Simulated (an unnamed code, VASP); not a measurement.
**BaTe in two plane-wave programs**

Aim: how closely do two programs agree when they are given the same cell, functional and k mesh?

Main program and level: unnamed code; plane waves, with VASP 6.6.1 beside it; single point at PBE, single point at r2SCAN and single point at PBE, spin-orbit coupling.

The database entry behind the starting cell differs from later determinations by our own check (about 2.5 % short), so it need not match the best structure at ambient conditions.

## (1) The starting structure

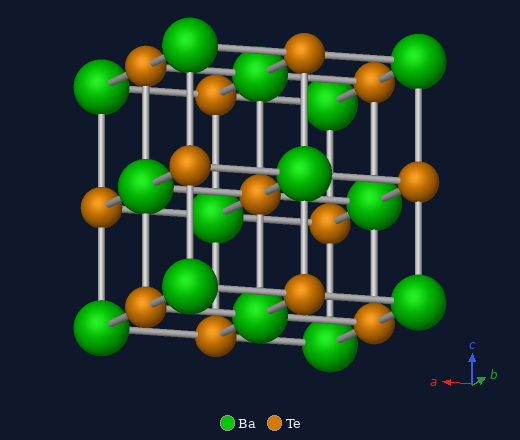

Start, viewed from a free direction; barium green, tellurium orange. This picture shows the conventional cell, with its axes. Some periodic images of atoms are drawn too.

## (2) the unnamed code: single point, PBE

The unnamed code runs on its default PAW (the set named soft_2) files.

With cell and atoms fixed, the geometry can't cause a difference; cores, projectors, grids and the points listed under the comparison can.

input.yaml

```yaml
crystal:
  lattice:
    - [0.0, 3.41, 3.41]
    - [3.41, 0.0, 3.41]
    - [3.41, 3.41, 0.0]
  atoms:
    - { symbol: Ba, position: [0.0, 0.0, 0.0] }
    - { symbol: Te, position: [0.5, 0.5, 0.5] }
hamiltonian:
  xc: pbe
  pseudopotentials: { kind: paw }
kpoints:
  mp_grid: { grid: [9, 9, 9] }
scf:
  occupations: { method: gaussian, width: 0.05 }
  n_extra_bands: 4
output:
  forces: true
  stress: true
  eigenvalues: true
  write_density: true
  write_potential: true
  elf: true
  volumetric_format: npy
```

The run is started by

```console
$ dft run input.yaml --threads 2 --pin off --max-ram 4608MiB --backend cpu --events-out ev --progress --plain --runs-dir out
```

Numbers of over 12 decimals in the logs are rounded to 6 here.

What it wrote:

```text
scf.n_extra_bands = 4 over 13 filled bands (N_el = 26.0): the run solves 17 bands
Engine: dft, x86_64-unknown-linux-gnu
Pseudopotentials: kind: paw
Pseudopotential: Ba, paw, valence charge 10, recommended cutoff 420 eV (normal), Ba.paw
Pseudopotential: Te, paw, valence charge 16, recommended cutoff 420 eV (normal), Te.paw
Functional definition: PBE
  parameter kappa = 0.804
  parameter beta = 0.066725
  exchange = pbe_x(kappa = kappa, mu = beta*pi^2/3)
  correlation = pbe_c(beta = beta)
Crystal: 2 atoms, lattice volume = 79.304 Å³
Basis set: ecut = 420 eV, 1471 PW (Γ), exchange–correlation on 72×72×72 points (8 copies of the dense FFT grid, shifted against one another)
Bands: 17, of which v1, the nominal top of the filled ones, is band 13 counted from 1 (12 counted from 0)
Symmetry: 48 space group operations
Space group: Fm-3m (ITA 225), of the structure as read, at distance tolerance 4.3e-5 Å
k-points: 35 of 729
Non-local potential: Ba, projectors of the file, l = 0: 3, l = 1: 2, l = 2: 2, l = 3: 2
Non-local potential: Te, projectors of the file, l = 0: 2, l = 1: 2, l = 2: 2, l = 3: 2
PAW form: soft (Blöchl's): semilocal exchange-correlation on the pseudo side does not see the compensation charge
PAW one-centre angular grid: Ba, 194 points (default); XC on 64 Gauss nodes
PAW one-centre angular grid: Te, 590 points (default); XC on 64 Gauss nodes
Initial density: superposition of atomic densities (neutral atoms: chi_scale 0, normalization atom), corrected by the library's trained network
Initial wavefunctions: pseudopotential atomic-orbital guess
Functional: x = pbe(κ = 0.804, μ = 0.219515), c = pbe(β = 0.066725)
SCF iter   1: F=—  HF=-12933.043366 eV  |F-HF|=—  |Δ(HF+E_count)|=         —  Δρ=7.91e-4  dr2=1.27e-3  ethr=1.77e-3  ⟨swp⟩=9.5  Hψ=3840  notcnv=0
preconditioner: auto → none  [insulator: Δε(μ)=1.433 eV  Ē_g=11.318 eV  σ=0.050 eV  W_gap=1.00  n_scr=14 (ndim 8)  ℏωp=15.6 eV  f_vac=0.005  D(μ)=0.00/eV (n_scr^D=0)  ε∞_Penn≈2.9]
SCF iter   2: F=—  HF=-12933.042497 eV  |F-HF|=—  |Δ(HF+E_count)|=   8.69e-4  Δρ=2.10e-4  dr2=3.05e-5  ethr=4.89e-6  ⟨swp⟩=2.1  Hψ=1416  notcnv=0
SCF iter   3: F=—  HF=-12933.042534 eV  |F-HF|=—  |Δ(HF+E_count)|=   3.70e-5  Δρ=8.84e-5  dr2=3.93e-6  ethr=1.17e-7  ⟨swp⟩=2.1  Hψ=915  notcnv=0
SCF iter   4: F=—  HF=-12933.042545 eV  |F-HF|=—  |Δ(HF+E_count)|=   1.14e-5  Δρ=1.81e-5  dr2=1.21e-7  ethr=1.51e-8  ⟨swp⟩=2.0  Hψ=857  notcnv=0
iter 5 did not close the SCF: its close was put off for the readings that it lacked (scf_convergence_deferred on its scf_iter line)
SCF iter   5: F=-12933.042546 eV  HF=-12933.042546 eV  |F-HF|=2.84e-9  |Δ(HF+E_count)|=   4.99e-7  Δρ=1.69e-6  dr2=1.81e-9  ethr=4.65e-10  ⟨swp⟩=2.1  Hψ=931  notcnv=0
SCF iter   6: F=-12933.042546 eV  HF=-12933.042546 eV  |F-HF|=1.53e-10  |Δ(HF+E_count)|=   3.26e-9  Δρ=3.23e-7  dr2=2.63e-11  ethr=6.97e-12  ⟨swp⟩=6.3  Hψ=4047  notcnv=0
SCF 1 converged in 6 iterations: F = -12933.042546 eV  dr2 = 2.63e-11
  greatest PAW one-centre occupation: 0.998 electrons in one spin orbital (limit 2), on the Te atom at site 1 (counted from 0), in its partial waves of l = 2
SCF converged after 6 iterations
Free energy (F): -12933.042546 eV
Harris-Foulkes:  -12933.042546 eV  (|F-HF|=1.53e-10)
Internal energy: -12933.042546 eV  (E = F + TS)
E sigma→0 (E₀):  -12933.042546 eV
Fermi energy:    7.960115 eV
--- Per-component energies (eV) ---
  E_band       = -311.777363
  E_kinetic    = 351.754745
  E_local      = -1763.977850  (includes V_loc(G=0)·N_el)
  E_nonlocal   = -252.607056
  E_hartree    = 1006.095433
  E_xc         = -294.191705
  E_vxc        = -242.206374  (∫ρ·V_xc dr)
  E_paw        = -9888.867828  (= ΣΔE_a)
  E_vpaw       = -416.931513  (= ΣTr[D̂ρ^β])
  E_aug_tail   = -0.000206  (compensation charges beyond the density's cutoff)
  E_ewald      = -2091.248078
  E_smearing   = -0.000000  (= −TS)
  E_closure    = -0.000000  (closes the sum)
  Σ components = -12933.042546   (vs F -12933.042546, Δ=0.00e0)
--- Forces (eV/Å), atoms counted from 1 ---
  atom   1  Ba    -0.00000000     0.00000000    -0.00000000
  atom   2  Te     0.00000000    -0.00000000    -0.00000000
  max |Σ_I F_I| component: 2.96e-29 eV/Å
--- Stress (GPa, compression-positive) ---
        3.807169      -0.000000       0.000000
       -0.000000       3.807169       0.000000
        0.000000       0.000000       3.807169
  P = ⅓ Tr σ = 3.8072 GPa (38.072 kbar)
--- Band table (eV; the first three rows and the last of 35) ---
  k-point 0: bands = [... 9 lower, -2.4270, 7.2312, 7.2312, 7.2312, 10.1957, 10.1957, 10.1957, 10.5455]
  k-point 1: bands = [... 9 lower, -2.2951, 6.7917, 7.0226, 7.0226, 10.2200, 10.3596, 10.3596, 11.0882]
  k-point 2: bands = [... 9 lower, -1.9898, 5.9877, 6.6062, 6.6062, 10.3272, 10.8015, 10.8015, 12.2351]
  k-point 34: bands = [... 9 lower, -1.8865, 5.8130, 6.2548, 6.3737, 10.4464, 11.1779, 12.3708, 12.9389]
```

Wall time 1.6 s (2 threads of Intel Xeon Platinum 8375C at 2.90GHz (Ice Lake), shared host); peak memory 0.45 GiB; 3 s of CPU time.

Reading the cycles: dr2 is the Hartree energy of the density residual (eV), the measure of convergence; HF is the Harris–Foulkes estimate of the energy, which meets the free energy F at convergence.

The run ends at a pressure of 3.81 GPa.

## (3) VASP: single point, PBE

The same cell, functional, mesh and smearing now go to VASP, with its own data sets and cutoff.

Lines of VASP's logs that name or quote its potential files are left out.

INCAR

```
SYSTEM = BaTe
PREC = Accurate
ENCUT = 400
EDIFF = 1E-07
NELM = 100
ISMEAR = 0
SIGMA = 0.05
LREAL = .FALSE.
ALGO = Normal
GGA = PE
NBANDS = 44
LWAVE = .FALSE.
LCHARG = .FALSE.
KPAR = 4
LOPTICS = .TRUE.
NEDOS = 2000
CSHIFT = 0.2
```

POSCAR

```
BaTe
1.0
    0.0000000000      3.4100000000      3.4100000000
    3.4100000000      0.0000000000      3.4100000000
    3.4100000000      3.4100000000      0.0000000000
Ba Te
1 1
Direct
    0.0000000000      0.0000000000      0.0000000000
    0.5000000000      0.5000000000      0.5000000000
```

KPOINTS

```
Automatic mesh
0
Gamma
9 9 9
0 0 0
```

Potentials, in the order of the species: Ba_sv and Te (PBE family, release 64).

The run is started by

```console
$ mpirun -np 4 vasp_std
```

What it wrote:

```text
[banner, memory and clock lines left out]
running    4 mpi-ranks, on    1 nodes
 distrk:  each k-point on    1 cores,    4 groups
 distr:  one band on    1 cores,    1 groups

 POSCAR found type information on POSCAR BaTe
 POSCAR found :  2 types and       2 ions
 LDA part: xc-table for (Slater+PW92), standard interpolation
 POSCAR, INCAR and KPOINTS ok, starting setup
 FFT: planning ... GRIDC
 FFT: planning ... GRID_SOFT
 FFT: planning ... GRID
 WAVECAR not read
 entering main loop
       N       E                     dE             d eps       ncg     rms          rms(c)
DAV:   1     0.647594735163E+02    0.64759E+02   -0.43748E+03  3080   0.248E+02
DAV:   2    -0.598310208567E+01   -0.70743E+02   -0.66364E+02  3900   0.764E+01
DAV:   3    -0.856222321178E+01   -0.25791E+01   -0.25440E+01  3804   0.124E+01
DAV:   4    -0.860010162900E+01   -0.37878E-01   -0.37857E-01  3812   0.154E+00
DAV:   5    -0.860057179033E+01   -0.47016E-03   -0.47014E-03  3748   0.173E-01    0.419E+00
DAV:   6    -0.850695414020E+01    0.93618E-01   -0.14094E-02  3744   0.562E-01    0.267E+00
DAV:   7    -0.850752955703E+01   -0.57542E-03   -0.36865E-02  3816   0.573E-01    0.740E-01
DAV:   8    -0.851199754927E+01   -0.44680E-02   -0.45436E-03  3520   0.214E-01    0.206E-01
DAV:   9    -0.851227378775E+01   -0.27624E-03   -0.27830E-04  3780   0.467E-02    0.766E-02
DAV:  10    -0.851236335787E+01   -0.89570E-04   -0.48856E-05  3608   0.177E-02    0.176E-02
DAV:  11    -0.851237051847E+01   -0.71606E-05   -0.44621E-06  3832   0.639E-03    0.126E-02
DAV:  12    -0.851237070922E+01   -0.19075E-06   -0.83147E-07  3636   0.250E-03    0.304E-03
DAV:  13    -0.851237067858E+01    0.30639E-07   -0.24662E-07  3624   0.134E-03
   1 F= -.85123707E+01 E0= -.85123707E+01  d E =-.515808E-11
 optical routines
 imaginary and real dielectric function
 recalculating local potential from charge density
 direction            1
 direction            2
 direction            3
```

OUTCAR, selected parts (step 3):

```text
ion  position               nearest neighbor table
   1  0.000  0.000  0.000-   2 3.41   2 3.41   2 3.41   2 3.41   2 3.41   2 3.41
   2  0.500  0.500  0.500-   1 3.41   1 3.41   1 3.41   1 3.41   1 3.41   1 3.41

  LATTYP: Found a face centered cubic cell.
 ALAT       =     6.8200000000

 Subroutine GETGRP returns: Found 48 space group operations
 (whereof 48 operations were pure point group operations)

The static configuration has the point symmetry O_h .

 Found     35 irreducible k-points:

   k-points           NKPTS =     35   k-points in BZ     NKDIM =     35   number of bands    NBANDS=     44

   dimension x,y,z NGX =    32 NGY =   32 NGZ =   32
   dimension x,y,z NGXF=    64 NGYF=   64 NGZF=   64

   ENCUT  =  400.0 eV  29.40 Ry    5.42 a.u.   7.86  7.86  7.86*2*pi/ulx,y,z

   NELECT =      16.0000    total number of electrons

 k-points in reciprocal lattice and weights: Automatic mesh
   0.00000000  0.00000000  0.00000000       0.001
   0.11111111  0.00000000  0.00000000       0.011
   0.22222222  0.00000000  0.00000000       0.011
   0.33333333  0.00000000  0.00000000       0.011
   0.44444444  0.00000000  0.00000000       0.011
   0.11111111  0.11111111  0.00000000       0.008
   0.22222222  0.11111111  0.00000000       0.033
   0.33333333  0.11111111  0.00000000       0.033
   0.44444444  0.11111111  0.00000000       0.033
[...]
-0.33333333  0.44444444  0.11111111       0.033
  -0.33333333  0.44444444  0.22222222       0.033

 average (electrostatic) potential at core
       1 -36.1516       2 -89.8532

 E-fermi :   3.0012

 k-point     1 :       0.0000    0.0000    0.0000
  band No.  band energies     occupation
    ...
      4      -9.2053      2.00000
      5      -6.9317      2.00000
      6       2.7955      2.00000
      7       2.7955      2.00000
      8       2.7955      2.00000
      9       5.6583      0.00000
     10       5.6583      0.00000
     11       5.6583      0.00000
     12       6.0220      0.00000
     13       6.3629      0.00000
    ...

 k-point     2 :       0.1111    0.0000    0.0000
  band No.  band energies     occupation
    ...
      4      -9.2069      2.00000
      5      -6.8010      2.00000
      6       2.3316      2.00000
      7       2.5672      2.00000
      8       2.5672      2.00000
      9       5.7047      0.00000
     10       5.8301      0.00000
     11       5.8301      0.00000
     12       6.5794      0.00000
     13       6.7709      0.00000
    ...

 k-point     3 :       0.2222    0.0000    0.0000
  band No.  band energies     occupation
    ...
      4      -9.2109      2.00000
      5      -6.4967      2.00000
      6       1.4972      2.00000
      7       2.1209      2.00000
      8       2.1209      2.00000
      9       5.8426      0.00000
     10       6.2881      0.00000
     11       6.2881      0.00000
     12       7.7378      0.00000
     13       7.7851      0.00000
    ...

  Total        2.0957199      2.0957199      2.0957199      0.0000000     -0.0000000      0.0000000
  in kB       42.3399842     42.3399842     42.3399842      0.0000000     -0.0000000      0.0000000
  external PRESSURE =      42.3399842 kB  Pullay stress =       0.0000000 kB

  energy-cutoff  :      400.00
  volume of cell :       79.30
      direct lattice vectors                 reciprocal lattice vectors
     0.000000000  3.410000000  3.410000000    -0.146627566  0.146627566  0.146627566
     3.410000000  0.000000000  3.410000000     0.146627566 -0.146627566  0.146627566
     3.410000000  3.410000000  0.000000000     0.146627566  0.146627566 -0.146627566

 POSITION                                       TOTAL-FORCE (eV/Angst)
 -----------------------------------------------------------------------------------
      0.00000      0.00000      0.00000         0.000000      0.000000     -0.000000
      3.41000      3.41000      3.41000        -0.000000     -0.000000      0.000000
 -----------------------------------------------------------------------------------
    total drift:                                0.000000     -0.000000     -0.000000

  FREE ENERGIE OF THE ION-ELECTRON SYSTEM (eV)
  ---------------------------------------------------
  free  energy   TOTEN  =        -8.5123706786 eV

  energy  without entropy=       -8.5123706786  energy(sigma->0) =       -8.51237068

 plasma frequency squared (from intraband transitions) (eV^2)
  --------------------------------------------------------------------------------------
       0.000       0.000      -0.000
       0.000       0.000      -0.000
       0.000       0.000       0.000

[... 3 further parts left out ...]
```

## (4) Side by side

Known differences besides the PAW data sets themselves: the data sets hold 26 valence electrons in the unnamed code (default PAW (the set named soft_2) files) and 16 in VASP; the cutoff is 420 eV in the unnamed code and 400 eV in VASP; VASP leaves aspherical gradient terms in its spheres out (LASPH is not set), the unnamed code keeps them. Total energies have different zeros and are not compared.

Both answers:

```csv
quantity,unnamed code,VASP,difference
pressure (GPa),3.81,4.23,-0.43
gap on the k mesh (eV),1.459,1.360,+0.099
```

## (5) What moves the difference

The difference is large enough to ask for its cause, so further runs change the set-up of one program at a time, as the table lists.

```csv
run,difference in gap on the k mesh (eV)
as above,0.099
The unnamed code's larger PAW set (cutoff 430 eV),0.099
norm-conserving potentials (cutoff 1120 eV),0.098
```

Wall times of the further runs, in the table's order: the unnamed code 1.7 s and the unnamed code 4.7 s, on 2 threads of Intel Xeon Platinum 8375C at 2.90GHz (Ice Lake), shared host.

## (6) VASP: single point, r2SCAN

A single point gives forces, pressure and levels at one fixed geometry, so differences don't come from the geometry; what else differs is listed under the comparison.

INCAR, as its differences from that of step 3:

```diff
@@ -9,3 +9,4 @@
 ALGO = Normal
-GGA = PE
+METAGGA = R2SCAN
+LASPH = .TRUE.
 NBANDS = 44
```

POSCAR is that of step 3.

KPOINTS is that of step 3.

The run is started by

```console
$ mpirun -np 4 vasp_std
```

What it wrote:

```text
[banner, memory and clock lines left out]
running    4 mpi-ranks, on    1 nodes
[...]
|                                                                             |
|               ----> ADVICE to this user running VASP <----                  |
|                                                                             |
|     You enforced a specific xc type in the INCAR file but a different       |
|     [... a line on the potential file left out ...]
|     I HOPE YOU KNOW WHAT YOU ARE DOING!                                     |
|                                                                             |

 LDA part: xc-table for (None), standard interpolation
 POSCAR, INCAR and KPOINTS ok, starting setup
[...]
entering main loop
       N       E                     dE             d eps       ncg     rms          rms(c)
DAV:   1     0.161144204099E+02    0.16114E+02   -0.45219E+03  3080   0.257E+02
DAV:   2    -0.565977926515E+02   -0.72712E+02   -0.68058E+02  3856   0.786E+01
DAV:   3    -0.592804430169E+02   -0.26827E+01   -0.26442E+01  3844   0.129E+01
DAV:   4    -0.593166758230E+02   -0.36233E-01   -0.36213E-01  3812   0.155E+00
[...]
DAV:  12    -0.559054090204E+02   -0.19736E-05   -0.33747E-06  3624   0.547E-03    0.167E-02
DAV:  13    -0.559054088810E+02    0.13943E-06   -0.84787E-08  3932   0.143E-03    0.124E-03
DAV:  14    -0.559054087912E+02    0.89790E-07   -0.10939E-08  2564   0.394E-04
   1 F= -.55905409E+02 E0= -.55905409E+02  d E =-.379514E-11
 optical routines
 imaginary and real dielectric function
 direction            1
 direction            2
 direction            3
```

OUTCAR, selected parts (step 6):

```text
  Total        2.2268261      2.2268261      2.2268261      0.0000000      0.0000000      0.0000000
  in kB       44.9887310     44.9887310     44.9887310      0.0000000      0.0000000      0.0000000
  external PRESSURE =      44.9887310 kB  Pullay stress =       0.0000000 kB

 POSITION                                       TOTAL-FORCE (eV/Angst)
 -----------------------------------------------------------------------------------
      0.00000      0.00000      0.00000        -0.000000      0.000000      0.000000
      3.41000      3.41000      3.41000         0.000000     -0.000000     -0.000000
 -----------------------------------------------------------------------------------
    total drift:                                0.000000     -0.000000     -0.000000

  FREE ENERGIE OF THE ION-ELECTRON SYSTEM (eV)
  ---------------------------------------------------
  free  energy   TOTEN  =       -55.9054087912 eV

  energy  without entropy=      -55.9054087912  energy(sigma->0) =      -55.90540879

[... 2 parts as in an earlier step ...]

[... 1 further part left out ...]
[key lines of the parts left out:]
E-fermi :   2.7952
```

## (7) the unnamed code: single point, r2SCAN

The same cell, functional, mesh and smearing now go to the unnamed code, which takes its cutoff from its data sets.

input.yaml, as its differences from that of step 2:

```diff
@@ -9,3 +9,3 @@
 hamiltonian:
-  xc: pbe
+  xc: r2scan
   pseudopotentials: { kind: paw }
@@ -20,5 +20 @@
   eigenvalues: true
-  write_density: true
-  write_potential: true
-  elf: true
-  volumetric_format: npy
```

The run is started by

```console
$ dft run input.yaml --threads 2 --pin off --max-ram 4608MiB --backend cpu --events-out ev --progress --plain --runs-dir out
```

What it wrote:

```text
[...]
Crystal: 2 atoms, lattice volume = 79.304 Å³
Basis set: ecut = 500 eV, 1989 PW (Γ), exchange–correlation on 144×144×144 points (64 copies of the dense FFT grid, shifted against one another)
Bands: 17, of which v1, the nominal top of the filled ones, is band 13 counted from 1 (12 counted from 0)
Symmetry: 48 space group operations
[...]
k-points: 35 of 729
[...]
--- Band table (eV; the first three rows and the last of 35) ---
  k-point 0: bands = [... 9 lower, -2.9182, 7.0177, 7.0177, 7.0177, 10.3931, 10.3931, 10.3931, 11.0509]
  k-point 1: bands = [... 9 lower, -2.7801, 6.6059, 6.8150, 6.8150, 10.4282, 10.5631, 10.5631, 11.5397]
  k-point 2: bands = [... 9 lower, -2.4600, 5.8141, 6.4010, 6.4010, 10.5484, 11.0243, 11.0243, 12.5207]
  k-point 34: bands = [... 9 lower, -2.3551, 5.6091, 6.0395, 6.1657, 10.6338, 11.4072, 12.7569, 13.3345]
[key lines of the parts left out:]
SCF converged after 6 iterations
Free energy (F): -12963.424591 eV
Fermi energy:    7.923201 eV
P = ⅓ Tr σ = 4.0464 GPa (40.464 kbar)
```

It took 2.8 s on 2 threads; peak memory 0.65 GiB.

The run ends at a pressure of 4.05 GPa.

## (8) Comparison

What differs besides the data sets and the points named for the pairs above, as far as they apply: VASP keeps PBE cores, the unnamed code makes them for the functional; the cutoff is 500 eV in the unnamed code and 400 eV in VASP. Total energies have different zeros and are not compared.

The two programs side by side:

```csv
quantity,unnamed code,VASP,difference
pressure (GPa),4.05,4.50,-0.45
gap on the k mesh (eV),1.812,1.718,+0.094
```

## (9) What moves the difference

The difference is large enough to ask for its cause, so further runs change the set-up of one program at a time, as the table lists.

```csv
run,difference in gap on the k mesh (eV)
as above,0.094
"cores kept as stored, as VASP does",0.095
The unnamed code's larger PAW set (cutoff 430 eV),0.094
norm-conserving potentials (cutoff 1230 eV),0.096
```

Wall times of the further runs, in the table's order: the unnamed code 3.1 s, the unnamed code 3.8 s and the unnamed code 10 s, on 2 threads of Intel Xeon Platinum 8375C at 2.90GHz (Ice Lake), shared host.

(Continued in part 2 of 2.)

[Lines on the potential files, build, host, timing and source positions are cut from VASP's logs without a mark.]

[Logs are printed without paths, hosts, clocks, repeated set-up lines and the standing remarks that a program may print on its own settings, such as how far it seeks lower states.]

[Hosts, paths, dates, database ids (printed as entryN), source tags and the programs' standing remarks are cut or masked in the printed files.]
